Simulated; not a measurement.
# Band structure of TiTe₂

A single layer of TiTe₂ with a hexagonal cell, 3.4 Å from its lowest to its highest nuclei; a = 3.777 Å in the plane. These bands were taken from a PBE calculation by the program (a plane-wave cutoff of 420 eV and 18 × 18 × 1 k-points). Zero is the Fermi level.

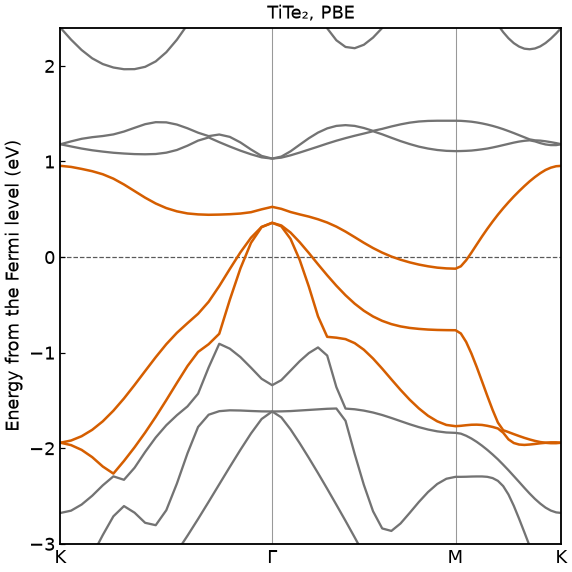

There is no gap: three bands pass through the Fermi level on the path. The lowest of them runs from −2.27 eV between K and Γ (about 25 % of the way from K) to 0.36 eV at Γ. Another, higher up, runs from −1.94 eV at K to 0.36 eV at Γ. Spin–orbit coupling is left out.

Cost of the run (SCF, bands and DOS, PBE, TiTe2, 3 atoms, k-mesh 18×18×1, cutoff 420 eV): 7.8 s of wall time on 4 threads of Arm Neoverse V1, shared host.
